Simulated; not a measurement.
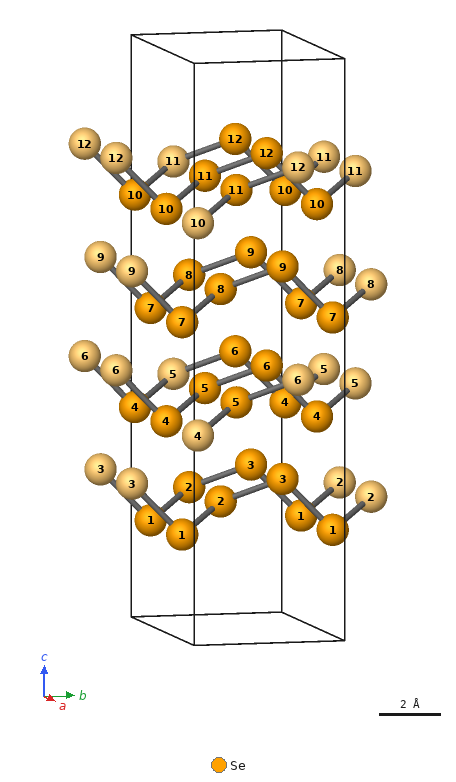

Fig. 1: The starting structure (ball-and-stick view of the 2 × 1 repeat of the cell, with the vacuum cut short, seen slightly off an axis; neighbours outside the cell are drawn fainter; atoms are numbered from 1 in the order of the input).

Geometry relaxation of Se (part 1 of 3)

Se (slab, 12 atoms in the cell), computed with DFT PBE+D3(BJ), scalar-relativistic, plane waves, PAW, no spin polarisation.

The structure derives from an entry of the Crystallography Open Database. Figures and captions count atoms from 1; the log counts them from 0 in places.

## Input file
```yaml
crystal:
  lattice:
    - [4.0681465738, 0.0, 0.0]
    - [0.0, 5.1277306259, 0.0]
    - [0.0, 0.0, 27.3122067096]
  atoms:
    - { symbol: Se, position: [0.6236725348, 0.0, 0.2746024911] }
    - { symbol: Se, position: [0.2526549304, 0.3333333333, 0.3065085888] }
    - { symbol: Se, position: [0.6236725348, 0.6666666667, 0.3384146865] }
    - { symbol: Se, position: [0.1236725348, 0.0, 0.4035967652] }
    - { symbol: Se, position: [0.7526549304, 0.3333333333, 0.4355028629] }
    - { symbol: Se, position: [0.1236725348, 0.6666666667, 0.4674089606] }
    - { symbol: Se, position: [0.6236725348, 0.0, 0.5325910394] }
    - { symbol: Se, position: [0.2526549304, 0.3333333333, 0.5644971371] }
    - { symbol: Se, position: [0.6236725348, 0.6666666667, 0.5964032348] }
    - { symbol: Se, position: [0.1236725348, 0.0, 0.6615853135] }
    - { symbol: Se, position: [0.7526549304, 0.3333333333, 0.6934914112] }
    - { symbol: Se, position: [0.1236725348, 0.6666666667, 0.7253975089] }
basis:
  ecutwfc: 420
kpoints:
  mp_grid: { grid: [9, 7, 1] }
hamiltonian:
  xc: pbe
  dispersion: d3bj
scf:
  occupations: { method: gaussian, width: 0.05 }
output:
  forces: true
  eigenvalues: true
  write_density: true
  write_potential: true
  elf: true
  volumetric_format: npy
relax:
  adjacent_minimum: "off"
  f_tol: 0.02
  max_steps: 60
efield:
  axis: 3
  dipole_correction: true
```

Command:
```bash
dft run input.yaml --threads 1 --pin off --max-ram 2560MiB --backend cpu --events-out ev --progress --plain --runs-dir out
```

## The program's output
```
Engine: dft, x86_64-unknown-linux-gnu
Pseudopotentials: kind: paw
Pseudopotential: Se, paw, valence charge 16, recommended cutoff 420 eV (normal), Se.paw
Functional definition: PBE
  parameter kappa = 0.804
  parameter beta = 0.06672455060314922
  exchange = pbe_x(kappa = kappa, mu = beta*pi^2/3)
  correlation = pbe_c(beta = beta)
Crystal: 12 atoms, lattice volume = 569.742 Å³
Basis set: ecut = 420 eV, 11107 PW (Γ), exchange–correlation on 60×72×384 points (8 copies of the dense FFT grid, shifted against one another)
Bands: 116, of which v1, the nominal top of the filled ones, is band 96 counted from 1 (95 counted from 0)
Symmetry: 1 space group operations
k-points: 32 of 63 (time reversal used)
Non-local potential: Se, projectors of the file, l = 0: 2, l = 1: 2, l = 2: 3, l = 3: 1
PAW form: soft (Blöchl's): semilocal exchange-correlation on the pseudo side does not see the compensation charge
PAW one-centre angular grid: Se, 590 points (default); XC on 64 Gauss nodes
Initial density: superposition of atomic densities (neutral atoms: chi_scale 0, normalization atom), corrected by the library's trained network
Initial wavefunctions: pseudopotential atomic-orbital guess
Functional: x = pbe(κ = 0.804, μ = 0.2195149727645171), c = pbe(β = 0.06672455060314922)
SCF iter   1: F=—  HF=-65632.179536 eV  |F-HF|=—  |Δ(HF+E_count)|=         —  Δρ=1.48e-3  dr2=1.83e-2  ethr=1.77e-3  p=-0.000 e·Å  D=-3.37e-11 V/Å  ΔV_dip=0.00 eV  dr2_dipole=3.28e-9  V_vac-E_F(+/−)=4.64/4.64 eV  ⟨swp⟩=7.1  Hψ=14586  notcnv=0  defer=33
efield: sawtooth ramp at fractional position 0.9500 (placed from the atoms, in the widest stretch of the axis that holds none; the zero of the levels goes with the place), width 0.1000; the density the first Hamiltonian is built on has a dipole p = -0.000 e·Å; the dipole correction subtracts the counter field D = -3.37e-11 V/Å, which shifts the + side's vacuum level by +0.00 eV against the − side's; the planar-averaged density in the ramp window peaks in size at 3.7e-5 e/Å³
preconditioner: auto → Resta (q_TF=auto, 2.276 Å⁻¹)  ε∞=2.7  [insulator: Δε(μ)=0.984 eV  Ē_g=10.073 eV  σ=0.050 eV  W_gap=1.00  n_scr=118 (ndim 8)  ℏωp=13.2 eV  f_vac=0.470  D(μ)=0.00/eV (n_scr^D=0)  ε∞_Penn≈2.7  vacuum switching on, ρ_ref=7.4e-3 e/Å³]
SCF iter   2: F=—  HF=-65632.180162 eV  |F-HF|=—  |Δ(HF+E_count)|=   6.25e-4  Δρ=8.48e-4  dr2=1.01e-2  ethr=9.53e-6  p=-0.000 e·Å  D=-1.01e-5 V/Å  ΔV_dip=0.00 eV  dr2_dipole=1.21e-8  V_vac-E_F(+/−)=4.66/4.66 eV  ⟨swp⟩=2.0  Hψ=5094  notcnv=0  defer=260
SCF iter   3: F=—  HF=-65632.180765 eV  |F-HF|=—  |Δ(HF+E_count)|=   6.03e-4  Δρ=5.23e-4  dr2=5.56e-3  ethr=5.27e-6  p=0.000 e·Å  D=3.91e-6 V/Å  ΔV_dip=-0.00 eV  dr2_dipole=8.75e-9  V_vac-E_F(+/−)=4.58/4.58 eV  ⟨swp⟩=2.0  Hψ=3977  notcnv=0  defer=260
SCF iter   4: F=—  HF=-65632.181212 eV  |F-HF|=—  |Δ(HF+E_count)|=   4.48e-4  Δρ=2.02e-4  dr2=4.37e-4  ethr=2.90e-6  p=-0.000 e·Å  D=-3.37e-6 V/Å  ΔV_dip=0.00 eV  dr2_dipole=7.25e-9  V_vac-E_F(+/−)=4.58/4.58 eV  ⟨swp⟩=1.9  Hψ=3857  notcnv=0  defer=261
SCF iter   5: F=—  HF=-65632.181366 eV  |F-HF|=—  |Δ(HF+E_count)|=   1.54e-4  Δρ=6.90e-5  dr2=2.66e-5  ethr=2.28e-7  p=0.000 e·Å  D=7.32e-6 V/Å  ΔV_dip=-0.00 eV  dr2_dipole=2.38e-8  V_vac-E_F(+/−)=4.57/4.57 eV  ⟨swp⟩=2.0  Hψ=4207  notcnv=0  defer=265
iter 6 did not close the SCF: its close was put off until two iterations running show no level that it waits for move by more than its bar (scf_convergence_deferred on its scf_iter line)
SCF iter   6: F=-65632.181406 eV  HF=-65632.181397 eV  |F-HF|=8.84e-6  |Δ(HF+E_count)|=   3.05e-5  Δρ=3.39e-5  dr2=6.71e-6  ethr=5.21e-9  p=-0.000 e·Å  D=-1.90e-5 V/Å  ΔV_dip=0.00 eV  dr2_dipole=1.57e-7  V_vac-E_F(+/−)=4.57/4.57 eV  ⟨swp⟩=20.0  Hψ=37086  notcnv=0
iter 7 did not close the SCF: its close was put off until two iterations running show no level that it waits for move by more than its bar (scf_convergence_deferred on its scf_iter line)
SCF iter   7: F=-65632.181399 eV  HF=-65632.181408 eV  |F-HF|=8.05e-6  |Δ(HF+E_count)|=   1.09e-5  Δρ=1.10e-5  dr2=5.61e-6  ethr=3.50e-9  p=0.000 e·Å  D=9.20e-5 V/Å  ΔV_dip=-0.00 eV  dr2_dipole=3.64e-6  V_vac-E_F(+/−)=4.57/4.57 eV  ⟨swp⟩=12.3  Hψ=28140  notcnv=0
iter 8 did not close the SCF: its close was put off until two iterations running show no level that it waits for move by more than its bar (scf_convergence_deferred on its scf_iter line)
SCF iter   8: F=-65632.181405 eV  HF=-65632.181408 eV  |F-HF|=2.43e-6  |Δ(HF+E_count)|=   6.03e-8  Δρ=6.89e-6  dr2=1.82e-6  ethr=2.92e-9  p=-0.000 e·Å  D=-5.21e-5 V/Å  ΔV_dip=0.00 eV  dr2_dipole=1.15e-6  V_vac-E_F(+/−)=4.57/4.57 eV  ⟨swp⟩=10.5  Hψ=26279  notcnv=0
SCF iter   9: F=-65632.181408 eV  HF=-65632.181408 eV  |F-HF|=4.90e-8  |Δ(HF+E_count)|=   5.14e-8  Δρ=3.11e-6  dr2=1.67e-7  ethr=9.46e-10  p=-0.000 e·Å  D=-1.29e-5 V/Å  ΔV_dip=0.00 eV  dr2_dipole=7.26e-8  V_vac-E_F(+/−)=4.57/4.57 eV  ⟨swp⟩=9.4  Hψ=24831  notcnv=0
SCF 1 converged in 9 iterations: F = -65632.181408 eV  dr2 = 1.67e-7
  greatest PAW one-centre occupation: 1.000 electrons in one spin orbital (limit 2), on the Se atom at site 4 (counted from 0), in its partial waves of l = 2
relax step   1: F+E_penalty+E_count = -65632.18140760 eV  Δ(F+E_penalty+E_count) = +0.000e0 eV  max|allowed force component| = 3.178e-1 eV/Å  Δτ_max = 0.0000 Å  (9 SCF iters, dr2 threshold 1.00e-5 eV, accepted)
Initial density: handed on by an earlier stage of this run
Initial wavefunctions: those handed on with the density
iter 1 solved again at ethr=4.14e-5 eV; its pass at ethr=3.10e-3 eV (dr2=7.95e-2 eV) is discarded
SCF iter   1: F=—  HF=-65632.187824 eV  |F-HF|=—  |Δ(HF+E_count)|=         —  Δρ=4.74e-3  dr2=7.91e-2  ethr=4.14e-5  p=-0.000 e·Å  D=-1.29e-5 V/Å  ΔV_dip=0.00 eV  dr2_dipole=2.00e-7  V_vac-E_F(+/−)=4.57/4.57 eV  ⟨swp⟩=1.0  Hψ=11461  notcnv=0  defer=402
efield: sawtooth ramp at fractional position 0.9500 (handed on by an earlier solve), width 0.1000; the density the first Hamiltonian is built on has a dipole p = -0.000 e·Å; the dipole correction subtracts the counter field D = -1.29e-5 V/Å, which shifts the + side's vacuum level by +0.00 eV against the − side's; the planar-averaged density in the ramp window peaks in size at 2.1e-5 e/Å³
preconditioner: auto → Resta (q_TF=auto, 2.276 Å⁻¹)  ε∞=2.7  [insulator: Δε(μ)=0.992 eV  Ē_g=10.116 eV  σ=0.050 eV  W_gap=1.00  n_scr=118 (ndim 8)  ℏωp=13.2 eV  f_vac=0.466  D(μ)=0.00/eV (n_scr^D=0)  ε∞_Penn≈2.7  vacuum switching on, ρ_ref=7.4e-3 e/Å³]
SCF iter   2: F=—  HF=-65632.176080 eV  |F-HF|=—  |Δ(HF+E_count)|=   1.17e-2  Δρ=2.39e-3  dr2=1.90e-2  ethr=4.12e-5  p=0.000 e·Å  D=5.39e-5 V/Å  ΔV_dip=-0.00 eV  dr2_dipole=7.79e-7  V_vac-E_F(+/−)=4.57/4.57 eV  ⟨swp⟩=2.0  Hψ=4032  notcnv=0  defer=402
SCF iter   3: F=—  HF=-65632.176501 eV  |F-HF|=—  |Δ(HF+E_count)|=   4.21e-4  Δρ=4.97e-4  dr2=3.97e-3  ethr=9.87e-6  p=-0.001 e·Å  D=-3.02e-4 V/Å  ΔV_dip=0.01 eV  dr2_dipole=3.88e-5  V_vac-E_F(+/−)=4.57/4.56 eV  ⟨swp⟩=2.0  Hψ=4798  notcnv=0  defer=402
SCF iter   4: F=—  HF=-65632.176696 eV  |F-HF|=—  |Δ(HF+E_count)|=   1.95e-4  Δρ=2.69e-4  dr2=2.88e-3  ethr=2.07e-6  p=0.002 e·Å  D=6.02e-4 V/Å  ΔV_dip=-0.02 eV  dr2_dipole=1.39e-4  V_vac-E_F(+/−)=4.59/4.60 eV  ⟨swp⟩=2.0  Hψ=4059  notcnv=0  defer=408
SCF iter   5: F=—  HF=-65632.176540 eV  |F-HF|=—  |Δ(HF+E_count)|=   1.55e-4  Δρ=1.50e-4  dr2=3.24e-4  ethr=1.50e-6  p=-0.001 e·Å  D=-4.22e-4 V/Å  ΔV_dip=0.01 eV  dr2_dipole=7.35e-5  V_vac-E_F(+/−)=4.58/4.57 eV  ⟨swp⟩=1.7  Hψ=3752  notcnv=0  defer=416
SCF iter   6: F=—  HF=-65632.176513 eV  |F-HF|=—  |Δ(HF+E_count)|=   2.72e-5  Δρ=7.10e-5  dr2=1.35e-4  ethr=1.69e-7  p=0.001 e·Å  D=4.02e-4 V/Å  ΔV_dip=-0.01 eV  dr2_dipole=6.11e-5  V_vac-E_F(+/−)=4.57/4.58 eV  ⟨swp⟩=2.0  Hψ=4011  notcnv=0  defer=444
SCF iter   7: F=—  HF=-65632.176500 eV  |F-HF|=—  |Δ(HF+E_count)|=   1.31e-5  Δρ=3.23e-5  dr2=6.61e-6  ethr=7.03e-8  p=0.000 e·Å  D=5.40e-5 V/Å  ΔV_dip=-0.00 eV  dr2_dipole=7.71e-7  V_vac-E_F(+/−)=4.58/4.58 eV  ⟨swp⟩=1.9  Hψ=3811  notcnv=0  defer=449
iter 8 did not close the SCF: its close was put off until two iterations running show no level that it waits for move by more than its bar (scf_convergence_deferred on its scf_iter line)
SCF iter   8: F=-65632.176503 eV  HF=-65632.176504 eV  |F-HF|=8.59e-7  |Δ(HF+E_count)|=   3.49e-6  Δρ=1.46e-5  dr2=2.41e-6  ethr=3.29e-9  p=0.000 e·Å  D=3.01e-5 V/Å  ΔV_dip=-0.00 eV  dr2_dipole=1.71e-7  V_vac-E_F(+/−)=4.58/4.58 eV  ⟨swp⟩=18.5  Hψ=36696  notcnv=0
iter 9 did not close the SCF: its close was put off until two iterations running show no level that it waits for move by more than its bar (scf_convergence_deferred on its scf_iter line)
SCF iter   9: F=-65632.176504 eV  HF=-65632.176504 eV  |F-HF|=1.79e-7  |Δ(HF+E_count)|=   6.43e-7  Δρ=4.76e-6  dr2=1.06e-7  ethr=1.25e-9  p=0.000 e·Å  D=1.18e-5 V/Å  ΔV_dip=-0.00 eV  dr2_dipole=1.97e-9  V_vac-E_F(+/−)=4.58/4.58 eV  ⟨swp⟩=10.1  Hψ=25848  notcnv=0
SCF iter  10: F=-65632.176505 eV  HF=-65632.176505 eV  |F-HF|=1.60e-8  |Δ(HF+E_count)|=   1.91e-7  Δρ=1.50e-6  dr2=9.44e-9  ethr=5.54e-11  p=0.000 e·Å  D=9.96e-6 V/Å  ΔV_dip=-0.00 eV  dr2_dipole=7.01e-11  V_vac-E_F(+/−)=4.58/4.58 eV  ⟨swp⟩=7.8  Hψ=24376  notcnv=0
SCF 2 converged in 10 iterations: F = -65632.176505 eV  dr2 = 9.44e-9
  greatest PAW one-centre occupation: 1.000 electrons in one spin orbital (limit 2), on the Se atom at site 7 (counted from 0), in its partial waves of l = 2
relax step   2: F+E_penalty+E_count = -65632.17650452 eV  Δ(F+E_penalty+E_count) = +4.903e-3 eV  max|allowed force component| = 2.620e-1 eV/Å  Δτ_max = 0.1401 Å  (10 SCF iters, dr2 threshold 6.31e-6 eV, rejected (line search))
```

The PBE+D3(BJ) relaxation behind this (12 atoms in its input) needed 27 min (wall time) on one thread of Intel Xeon at 2.7 GHz, with a peak memory of 1.8 GiB. The host was shared, so the time is rough. The program was a development build.
